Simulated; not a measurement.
# Single-point calculation of Si2H2O

- system: Si2H2O
- method: RHF-CCSD(T), frozen core/def2-TZVPP

The geometry comes from this level: PBE0-D4/def2-TZVP.

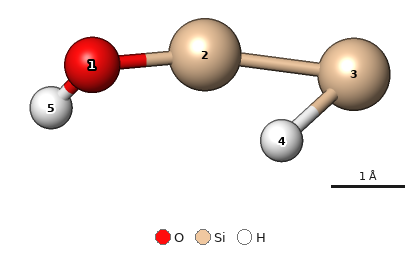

Figure 1. The structure (ball-and-stick view, seen at a tilt; atoms are numbered from 1 in the order of the input). Bond lengths as drawn: H–O 0.96 Å, H–Si 1.66 Å, O–Si 1.63 Å and Si–Si 2.10 Å.

Input file:
```yaml
crystal:
  periodic: [false, false, false]
  atoms:
    - {symbol: O, position_ang: [1.160904, 0.518849, 0.750626]}
    - {symbol: Si, position_ang: [-0.206640, -0.255940, 0.303192]}
    - {symbol: Si, position_ang: [-2.000506, -0.834842, -0.629984]}
    - {symbol: H, position_ang: [-1.112940, 0.532173, -0.937160]}
    - {symbol: H, position_ang: [1.962096, 0.355850, 0.245380]}
basis:
  gaussian: {orbitals: def2-TZVPP}
correlation: {method: ccsd_t}
```

Command:
```bash
dft run in.yaml --threads 2 --pin off --events-out ev --progress --plain --max-ram 4352MiB
```

Log:
```
Functional definition: HF
  name "HF"
  cite "Fock, Z. Phys. 61, 126 (1930) doi:10.1007/BF01340294"
  parent pbe
  exchange = exact_x
  correlation = 0
855 factors; integrals over basis functions are off by at most 8.2e-4 eV
mean field evaluation 1: about -17789.9568 eV, gradient 3.4e1 eV
mean field evaluation 2: about -17790.2563 eV, gradient 3.4e1 eV
mean field evaluation 4: about -17792.5432 eV, gradient 3.0e0 eV
mean field evaluation 8: about -17792.6211 eV, gradient 4.5e-1 eV
mean field evaluation 16: about -17792.6242 eV, gradient 5.2e-6 eV
mean field evaluation 32: about -17787.1772 eV, gradient 1.6e0 eV
mean field -17792.62421994 eV, -653.8668798090 hartree, gradient 5.2e-6 eV, S^2 0.000000; 0 other end points of the search recorded, 0 dependent functions left out; unrestricted orbitals would lower it
11 core orbitals not correlated: weight in the atoms' cores, before any rotation towards them, 1.000 or more for the frozen orbitals, at most 0.000 for the correlated occupied ones
reference -17792.62421994 eV, -653.8668798090 hartree; 8, 8 occupied and 124, 124 virtual orbitals, 855 factors
second order -12.72683600 eV of doubles, -0.00000000 eV of singles
cycle   1  -12.88497371 eV  change   -1.6e-1 eV  update   1.0e-1
cycle   2  -13.26833397 eV  change   -3.8e-1 eV  update   3.6e-2
cycle   3  -13.36613337 eV  change   -9.8e-2 eV  update   2.0e-2
cycle   4  -13.35845626 eV  change    7.7e-3 eV  update   5.9e-3
cycle   5  -13.35691308 eV  change    1.5e-3 eV  update   2.8e-3
cycle   6  -13.35759823 eV  change   -6.9e-4 eV  update   1.1e-3
cycle   7  -13.35708171 eV  change    5.2e-4 eV  update   4.8e-4
cycle   8  -13.35707224 eV  change    9.5e-6 eV  update   1.9e-4
cycle   9  -13.35715774 eV  change   -8.5e-5 eV  update   8.5e-5
cycle  10  -13.35712195 eV  change    3.6e-5 eV  update   4.2e-5
cycle  11  -13.35711078 eV  change    1.1e-5 eV  update   2.3e-5
cycle  12  -13.35712396 eV  change   -1.3e-5 eV  update   1.2e-5
cycle  13  -13.35712738 eV  change   -3.4e-6 eV  update   6.0e-6
```

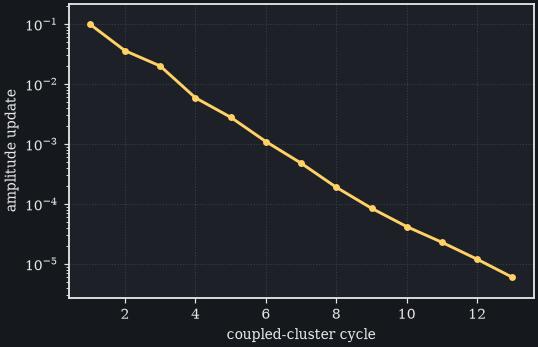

Figure 2. Convergence of the coupled-cluster equations: amplitude update against the coupled-cluster cycle. The residual falls at every step.

```
perturbative correction -0.69090699 eV, -0.0253903635 hartree
Total energy: -17806.67225431 eV, -654.3831355498 hartree
```

Results in brief:

- outcome: converged
- total energy: −17806.6723 eV
- mean-field energy: −17792.6242 eV
- CCSD correlation: −13.3571 eV
- (T) correction: −0.6909 eV
- T1 diagnostic: 0.019
- SCF solution under orbital rotations: stable within restricted orbitals
- hardware: 2 threads of Arm Neoverse V2, 23 GiB of memory available, shared host
- wall time: 10 s (CPU time 19 s)
- peak memory: 0.75 GiB
